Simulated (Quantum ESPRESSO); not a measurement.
# Monolayer T-PtS2: surface electronic structure

How far below the vacuum do the levels of monolayer T-PtS2 lie, and where along the normal do they sit?

Method: DFT, PBEsol, plane waves, ultrasoft GBRV pseudopotentials, scalar-relativistic, in the first sound run; inputs show where later runs differ, in Quantum ESPRESSO 7.5.

### Step 1. The starting structure

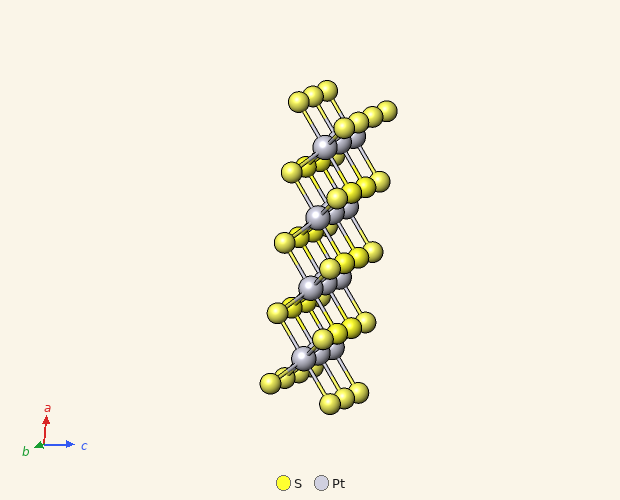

The starting structure, seen from the side, with the c axis across the page (sulfur yellow, platinum light grey). 3×2×1 cells are drawn. Some periodic images of atoms are drawn too.

The cell holds 3 atoms: 2 S and 1 Pt. Cell: a = 3.543 Å, b = 3.543 Å, c = 17.288 Å, α = 90.0°, β = 90.0°, γ = 120.0°. It derives from PtS2. How the cell was made: sheets cut from a layered crystal; 1 sheet. Regions: L1, 1 atom (1 S); L2, 1 atom (1 Pt); L3, 1 atom (1 S). Vacuum lies along c.

### Step 2. Self-consistent run

The self-consistent run comes first.

The input, scf.in:

```
&control
  calculation = 'scf'
  prefix = 'pes'
  outdir = './tmp'
  pseudo_dir = './pp'
  tprnfor = .true.
/
&system
  ibrav = 0
  nat = 3
  ntyp = 2
  ecutwfc = 40.0
  ecutrho = 200.0
  occupations = 'smearing'
  nbnd = 22
  smearing = 'fd'
  degauss = 0.00147
/
&electrons
  conv_thr = 1.8e-08
  mixing_beta = 0.3
  electron_maxstep = 120
  mixing_mode = 'local-TF'
/
ATOMIC_SPECIES
S 32.0600 s_pbesol_v1.4.uspp.F.UPF
Pt 195.0840 pt_pbesol_v1.4.uspp.F.UPF
CELL_PARAMETERS angstrom
 3.543200190 0.000000000 0.000000000
 -1.771600100 3.068499950 0.000000000
 0.000000000 0.000000000 17.287617430
ATOMIC_POSITIONS crystal
S 0.333333330 0.666666670 0.569856050
Pt 0.000000000 0.000000000 0.500000000
S 0.666666670 0.333333330 0.430143950
K_POINTS automatic
12 12 1 0 0 0
```

Launch:

```bash
$ OMP_NUM_THREADS=1 mpirun -n 4 pw.x -nk 4 -in scf.in > scf.out
```

Log:

```text
Program PWSCF v.7.5 starts

     This program is part of the open-source Quantum ESPRESSO suite
     for quantum simulation of materials; please cite
         "P. Giannozzi et al., J. Phys.:Condens. Matter 21 395502 (2009);
         "P. Giannozzi et al., J. Phys.:Condens. Matter 29 465901 (2017);
         "P. Giannozzi et al., J. Chem. Phys. 152 154105 (2020);
          URL
     in publications or presentations arising from this work. More details at

     Parallel version (MPI & OpenMP), running on       4 processor cores
     Number of MPI processes:                 4
     Threads/MPI process:                     1

     MPI processes distributed on     1 nodes
     325021 MiB available memory on the printing compute node when the environment starts

     Current dimensions of program PWSCF are:
     Max number of different atomic species (ntypx) = 10
     Max number of k-points (npk) =  40000
     Max angular momentum in pseudopotentials (lmaxx) =  4
     Message from routine setup:
     using ibrav=0 with symmetry is DISCOURAGED, use correct ibrav instead

     K-points division:     npool     =       4
     Subspace diagonalization in iterative solution of the eigenvalue problem:
     a serial algorithm will be used

     G-vector sticks info
     --------------------
     sticks:   dense  smooth     PW     G-vecs:    dense   smooth      PW
     Sum         613     499    151                60507    43457    7219

     Using Slab Decomposition

     bravais-lattice index     =            0
     lattice parameter (alat)  =       6.6957  a.u.
     unit-cell volume          =    1268.3922 (a.u.)^3
     number of atoms/cell      =            3
     number of atomic types    =            2
     number of electrons       =        28.00
     number of Kohn-Sham states=           22
     kinetic-energy cutoff     =      40.0000  Ry
     charge density cutoff     =     200.0000  Ry
     scf convergence threshold =      1.8E-08
     mixing beta               =       0.3000
     number of iterations used =            8  local-TF  mixing
     Exchange-correlation= SLA  PW   PSX  PSC
                           (   1   4  10   8   0   0   0)

     celldm(1)=   6.695678  celldm(2)=   0.000000  celldm(3)=   0.000000
     celldm(4)=   0.000000  celldm(5)=   0.000000  celldm(6)=   0.000000

     crystal axes: (cart. coord. in units of alat)
               a(1) = (   1.000000   0.000000   0.000000 )
               a(2) = (  -0.500000   0.866025   0.000000 )
               a(3) = (   0.000000   0.000000   4.879097 )

     reciprocal axes: (cart. coord. in units 2 pi/alat)
               b(1) = (  1.000000  0.577351 -0.000000 )
               b(2) = (  0.000000  1.154701  0.000000 )
               b(3) = (  0.000000 -0.000000  0.204956 )

     PseudoPot. # 1 for S  read from file:
     ./pp/s_pbesol_v1.4.uspp.F.UPF
     Pseudo is Ultrasoft + core correction, Zval =  6.0
     Generated by new atomic code, or converted to UPF format
     Using radial grid of  907 points,  6 beta functions with:
                l(1) =   0
                l(2) =   0
                l(3) =   1
                l(4) =   1
                l(5) =   2
                l(6) =   2
     Q(r) pseudized with  8 coefficients,  rinner =    1.300   1.300   1.300
                                                       1.300   1.300

     PseudoPot. # 2 for Pt read from file:
     ./pp/pt_pbesol_v1.4.uspp.F.UPF
     Pseudo is Ultrasoft + core correction, Zval = 16.0
     Generated by new atomic code, or converted to UPF format
     Using radial grid of  985 points,  6 beta functions with:
                l(1) =   0
                l(2) =   0
                l(3) =   1
                l(4) =   1
                l(5) =   2
                l(6) =   2
     Q(r) pseudized with  8 coefficients,  rinner =    1.300   1.300   1.300
                                                       1.300   1.300

     atomic species   valence    mass     pseudopotential
     S                 6.00    32.06000     S ( 1.00)
     Pt               16.00   195.08400     Pt( 1.00)

     12 Sym. Ops., with inversion, found

   Cartesian axes

     site n.     atom                  positions (alat units)
         1        S      tau(   1) = (  -0.0000000   0.5773500   2.7803829  )
         2        Pt     tau(   2) = (   0.0000000   0.0000000   2.4395485  )
         3        S      tau(   3) = (   0.5000000   0.2886750   2.0987141  )

     number of k points=    19  Fermi-Dirac smearing, width (Ry)=  0.0015
                       cart. coord. in units 2pi/alat
        k(    1) = (   0.0000000   0.0000000   0.0000000), wk =   0.0138889
        k(    2) = (   0.0000000   0.0962251   0.0000000), wk =   0.0833333
        k(    3) = (   0.0000000   0.1924502   0.0000000), wk =   0.0833333
        k(    4) = (   0.0000000   0.2886753   0.0000000), wk =   0.0833333
        k(    5) = (   0.0000000   0.3849004   0.0000000), wk =   0.0833333
        k(    6) = (   0.0000000   0.4811254   0.0000000), wk =   0.0833333
        k(    7) = (   0.0000000  -0.5773505   0.0000000), wk =   0.0416667
        k(    8) = (   0.0833333   0.1443376   0.0000000), wk =   0.0833333
        k(    9) = (   0.0833333   0.2405627   0.0000000), wk =   0.1666667
        k(   10) = (   0.0833333   0.3367878   0.0000000), wk =   0.1666667
        k(   11) = (   0.0833333   0.4330129   0.0000000), wk =   0.1666667
        k(   12) = (   0.0833333   0.5292380   0.0000000), wk =   0.1666667
        k(   13) = (   0.1666667   0.2886753   0.0000000), wk =   0.0833333
        k(   14) = (   0.1666667   0.3849004   0.0000000), wk =   0.1666667
        k(   15) = (   0.1666667   0.4811254   0.0000000), wk =   0.1666667
        k(   16) = (   0.1666667   0.5773505   0.0000000), wk =   0.0833333
        k(   17) = (   0.2500000   0.4330129   0.0000000), wk =   0.0833333
        k(   18) = (   0.2500000   0.5292380   0.0000000), wk =   0.1666667
        k(   19) = (   0.3333333   0.5773505   0.0000000), wk =   0.0277778

     Dense  grid:    60507 G-vectors     FFT dimensions: (  32,  32, 150)

     Smooth grid:    43457 G-vectors     FFT dimensions: (  27,  27, 135)

     Estimated max dynamical RAM per process >      99.40 MB

     Estimated total dynamical RAM >     353.27 MB

     Initial potential from superposition of free atoms

     starting charge      27.4999, renormalised to      28.0000

     negative rho (up, down):  1.787E-01 0.000E+00
     Starting wfcs are   20 randomized atomic wfcs +    2 random wfcs

     total cpu time spent up to now is        1.5 secs

     per-process dynamical memory:    52.7 Mb

[...]
total cpu time spent up to now is       10.1 secs

     total energy              =    -258.66220789 Ry
     estimated scf accuracy    <       0.00033198 Ry

     iteration #  8     ecut=    40.00 Ry     beta= 0.30
     Davidson diagonalization with overlap
     ethr =  1.19E-06,  avg # of iterations =  5.5

     negative rho (up, down):  1.722E-01 0.000E+00

     total cpu time spent up to now is       11.4 secs

     total energy              =    -258.66188292 Ry
     estimated scf accuracy    <       0.00055296 Ry

     iteration #  9     ecut=    40.00 Ry     beta= 0.30
     Davidson diagonalization with overlap
     ethr =  1.19E-06,  avg # of iterations =  9.2

     negative rho (up, down):  1.701E-01 0.000E+00

     total cpu time spent up to now is       12.8 secs

     total energy              =    -258.66195276 Ry
     estimated scf accuracy    <       0.00003397 Ry

     iteration # 10     ecut=    40.00 Ry     beta= 0.30
     Davidson diagonalization with overlap
     ethr =  1.21E-07,  avg # of iterations =  5.9

     negative rho (up, down):  1.684E-01 0.000E+00

     total cpu time spent up to now is       14.1 secs

     total energy              =    -258.66189240 Ry
     estimated scf accuracy    <       0.00014881 Ry

     iteration # 11     ecut=    40.00 Ry     beta= 0.30
     Davidson diagonalization with overlap
     ethr =  1.21E-07,  avg # of iterations =  6.6

     negative rho (up, down):  1.684E-01 0.000E+00

     total cpu time spent up to now is       15.4 secs

     total energy              =    -258.66191098 Ry
     estimated scf accuracy    <       0.00000298 Ry

     iteration # 12     ecut=    40.00 Ry     beta= 0.30
     Davidson diagonalization with overlap
     ethr =  1.07E-08,  avg # of iterations =  1.7

     negative rho (up, down):  1.684E-01 0.000E+00

     total cpu time spent up to now is       16.5 secs

     total energy              =    -258.66191067 Ry
     estimated scf accuracy    <       0.00000176 Ry

     iteration # 13     ecut=    40.00 Ry     beta= 0.30
     Davidson diagonalization with overlap
     ethr =  6.28E-09,  avg # of iterations =  2.0

     negative rho (up, down):  1.685E-01 0.000E+00

     total cpu time spent up to now is       17.3 secs

     End of self-consistent calculation

          k = 0.0000 0.0000 0.0000 (  5393 PWs)   bands (ev):

   -54.5521 -54.5521 -54.4395 -15.8865 -13.4465  -7.4520  -7.4520  -6.9865
    -4.6498  -4.6498  -2.4000  -2.3315  -1.9305  -1.9305   1.6987   1.6987
     3.7708   4.0417   4.5843   4.6200   6.1103   6.4701

          k = 0.0000 0.0962 0.0000 (  5433 PWs)   bands (ev):

   -54.5536 -54.5525 -54.4393 -15.7953 -13.4726  -7.4366  -7.3945  -6.9067
    -4.7866  -4.7233  -2.8345  -2.1865  -1.8876  -1.7227   1.2354   1.5690
     3.9523   4.2893   4.7970   4.8799   6.1611   6.5409

          k = 0.0000 0.1925 0.0000 (  5420 PWs)   bands (ev):

   -54.5577 -54.5535 -54.4388 -15.5325 -13.5439  -7.3769  -7.2394  -6.6819
    -5.2286  -4.8726  -3.3978  -1.8861  -1.8702  -1.6560   0.4408   1.3305
     4.3805   4.6937   5.1708   5.2776   6.1592   6.7556

          k = 0.0000 0.2887 0.0000 (  5418 PWs)   bands (ev):

   -54.5633 -54.5549 -54.4381 -15.1347 -13.6399  -7.2848  -7.0435  -6.4284
    -5.8138  -4.9502  -3.7180  -2.0782  -2.0512  -1.7677   0.1552   1.2254
     4.5080   5.0105   5.2816   5.9031   6.6408   7.0124

          k = 0.0000 0.3849 0.0000 (  5420 PWs)   bands (ev):

   -54.5689 -54.5564 -54.4373 -14.6780 -13.7291  -7.4661  -6.8924  -6.4686
    -5.7153  -4.8189  -3.8216  -2.8243  -2.5569  -2.0644   0.5609   1.2963
     4.0340   5.6837   5.8794   6.1168   6.8007   7.5660

          k = 0.0000 0.4811 0.0000 (  5422 PWs)   bands (ev):

   -54.5730 -54.5574 -54.4368 -14.3028 -13.7713  -7.9880  -6.8274  -6.1554
    -5.4695  -4.4328  -3.7729  -3.4676  -3.1882  -2.5941   1.0627   1.4140
     3.8812   5.2923   6.5808   6.7236   7.5880   7.9481

          k = 0.0000-0.5774 0.0000 (  5454 PWs)   bands (ev):

   -54.5745 -54.5578 -54.4366 -14.1689 -13.7636  -8.2287  -6.8145  -5.7968
    -5.5688  -3.9304  -3.8559  -3.7735  -3.3705  -3.0492   1.2752   1.4657
     3.9071   5.0120   6.8164   7.4658   7.9547   8.0358

          k = 0.0833 0.1443 0.0000 (  5435 PWs)   bands (ev):

   -54.5563 -54.5533 -54.4389 -15.6181 -13.5214  -7.3948  -7.2914  -6.7550
    -4.9787  -4.9370  -3.2708  -1.9619  -1.8511  -1.6470   0.7259   1.2671
     4.2554   4.5779   5.1296   5.3997   6.0054   6.6656

          k = 0.0833 0.2406 0.0000 (  5415 PWs)   bands (ev):

[...]
4.7398   4.9760   5.3333   5.6942   6.3675   6.8838

          k = 0.0833 0.3368 0.0000 (  5417 PWs)   bands (ev):

[...]
4.5650   5.4385   5.6419   6.3185   6.7201   7.3469

          k = 0.0833 0.4330 0.0000 (  5414 PWs)   bands (ev):

[...]
4.1963   5.8273   6.2634   6.4756   7.2293   7.8317

          k = 0.0833 0.5292 0.0000 (  5420 PWs)   bands (ev):

[...]
4.1130   5.4515   6.8729   7.2427   7.8609   7.9210

          k = 0.1667 0.2887 0.0000 (  5401 PWs)   bands (ev):

[...]
5.2192   5.3754   5.4704   6.2892   6.6708   7.2953

          k = 0.1667 0.3849 0.0000 (  5408 PWs)   bands (ev):

[...]
4.9567   5.8415   6.0869   6.9487   7.1376   7.5644

          k = 0.1667 0.4811 0.0000 (  5418 PWs)   bands (ev):

[...]
4.7006   6.1795   6.7652   7.1437   7.6894   8.1889

          k = 0.1667 0.5774 0.0000 (  5424 PWs)   bands (ev):

   -54.5727 -54.5612 -54.4364 -14.0313 -13.7959  -7.9215  -6.9364  -5.9653
    -5.3654  -5.0710  -4.0058  -3.9458  -2.7708  -2.4245   0.7198   1.0535
     4.6467   6.1528   7.2637   7.4753   7.6429   8.3217

          k = 0.2500 0.4330 0.0000 (  5413 PWs)   bands (ev):

   -54.5703 -54.5619 -54.4366 -14.1396 -13.8216  -7.4362  -6.9692  -6.3911
    -5.4659  -5.4023  -3.8567  -3.5393  -2.9078  -1.8712   0.2976   0.9979
     5.2139   6.0286   6.8865   7.6603   7.7208   7.9558

          k = 0.2500 0.5292 0.0000 (  5414 PWs)   bands (ev):

   -54.5706 -54.5643 -54.4363 -13.9311 -13.8337  -7.5487  -6.9871  -6.5098
    -5.2667  -5.2480  -4.1041  -3.8861  -2.6789  -2.1687   0.4194   0.8580
     5.1906   6.6598   7.2769   7.6794   8.1096   8.2753

          k = 0.3333 0.5774 0.0000 (  5409 PWs)   bands (ev):

   -54.5679 -54.5679 -54.4362 -13.8459 -13.8459  -7.2147  -7.0066  -7.0066
    -5.1742  -5.1742  -4.2411  -3.9617  -2.3794  -2.3794   0.5565   0.5565
     5.3540   7.3865   7.3866   7.7394   7.7564   8.5215

     the Fermi energy is    -0.7037 ev

!    total energy              =    -258.66191106 Ry
     estimated scf accuracy    <       0.00000001 Ry
     smearing contrib. (-TS)   =       0.00000000 Ry
     internal energy E=F+TS    =    -258.66191106 Ry

     The total energy is F=E-TS. E is the sum of the following terms:
     one-electron contribution =    -965.04599619 Ry
     hartree contribution      =     485.68619580 Ry
     xc contribution           =     -73.32851480 Ry
     ewald contribution        =     294.02640413 Ry

     convergence has been achieved in  13 iterations

     negative rho (up, down):  1.685E-01 0.000E+00

     Forces acting on atoms (cartesian axes, Ry/au):

     atom    1 type  1   force =    -0.00000000   -0.00000000    0.00196725
     atom    2 type  2   force =     0.00000000    0.00000000    0.00000000
     atom    3 type  1   force =    -0.00000000   -0.00000000   -0.00196725

     Total force =     0.002782     Total SCF correction =     0.000065

     XML data file, charge density, pseudopotentials, collected wavefunctions

     Called by init_run:

     Called by electrons:

     Called by c_bands:

     Called by *egterg:

     Called by h_psi:
                                        0.00s GPU  (     338 calls)

     General routines

     Parallel routines

=------------------------------------------------------------------------------=
   JOB DONE.
=------------------------------------------------------------------------------=
```

The job ended after 18 s (4 MPI ranks of Intel Xeon Platinum 8488C (Sapphire Rapids), shared host).

Numbers from this step:

```
free energy       : -3519.2746 eV
Fermi energy      : -0.7037 eV
gap on the k-mesh : 1.770 eV
```

### Step 3. Planar potential and vacuum level

pp.x writes the bare plus Hartree potential and average.x takes its planar mean, whose flat part in the vacuum is the vacuum level.

The input, pp.in:

```
&inputpp
  prefix = 'pes'
  outdir = './tmp'
  filplot = 'v.dat'
  plot_num = 11
/
```

The input, average.in:

```
1
v.dat
1.0
400
3
3.779
```

Launch:

```bash
$ OMP_NUM_THREADS=1 pp.x -in pp.in > pp.out
$ OMP_NUM_THREADS=1 average.x < average.in > average.out
```

Log:

```text
[banner, memory and clock lines left out]
Program POST-PROC v.7.5 starts

          URL

     ./tmp/pes.save/

     IMPORTANT: XC functional enforced from input :
     Exchange-correlation= PBESOL
                           (   1   4  10   8   0   0   0)
     Any further DFT definition will be discarded
     Please, verify this is what you really want

     G-vector sticks info

     negative rho (up, down):  1.685E-01 0.000E+00

     Calling punch_plot, plot_num =  11
     Writing data to file  v.dat
     Message from routine chdens:
     namelist plot not found or invalid, exiting
```

Wall time 3 s (1 MPI rank).

This step gave:

| Property | Result |
| --- | --- |
| ionisation potential, upper face | 6.341 eV |
| upper vacuum level less the lowest empty level (Kohn–Sham affinity) | 4.571 eV |
| ionisation potential, lower face | 6.341 eV |

From the valence-band maximum. Planar mean, electrostatic potential against z:

```csv
z (Å),"planar mean, electrostatic potential (eV)"
0,6.34
1,6.34
2,6.34
3,6.34
4,6.34
5,6.32
6,5.85
7,-3.59
8,-9.10
9,-12.4
10,-9.08
11,5.14
12,6.28
13,6.34
14,6.34
15,6.34
16,6.34
17,6.34
```

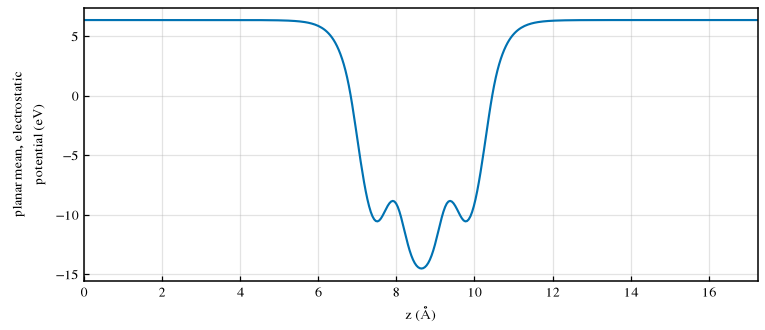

Planar mean, electrostatic potential against z.

(Continued in part 2 of 5.)

[Logs are printed without paths, hosts, clocks, repeated set-up lines and the standing remarks that a program may print on its own settings, such as how far it seeks lower states.]

[Hosts, paths, dates, database ids (printed as entryN), source tags and the programs' standing remarks are cut or masked in the printed files.]

[Maps of the electrostatic potential energy from the unnamed code leave out the sawtooth potential of an applied field or a dipole correction, so their vacuum need not be flat; work functions include it.]
